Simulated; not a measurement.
# Vibrational modes of La₃AlN

La₃AlN (space group Pm3̄m, No. 221), a = 5.027 Å. The arrows show how the atoms move in three of the vibrations at the zone centre; half a period later all arrows turn round. Modes computed with PBEsol by linear response (a plane-wave cutoff of 420 eV and 8 × 8 × 8 k-points), at the computed lattice constants.

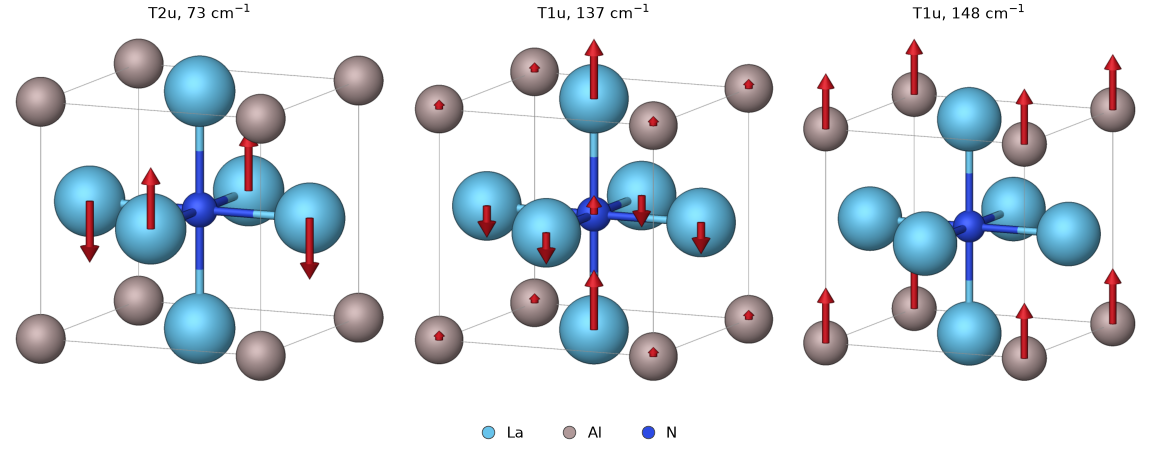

- The T2u mode at 73 cm⁻¹ is threefold, so the motion can also point elsewhere; in it the Al atom and the N atom stay at rest and the La atoms move.
- The T1u mode at 137 cm⁻¹ is threefold, so the motion can also point elsewhere; in it La has 99 % of the kinetic energy.
- The T1u mode at 148 cm⁻¹ is threefold, so the motion can also point elsewhere; in it Al has 94 % of the kinetic energy.

The structure is taken as given: this run doesn't tell whether it is the form that the compound takes at room conditions.

Run time: 84 s on 4 threads of Arm Neoverse V1, shared host (DFPT phonons, PBEsol, La3AlN, 5 atoms, k-mesh 8×8×8, cutoff 420 eV).
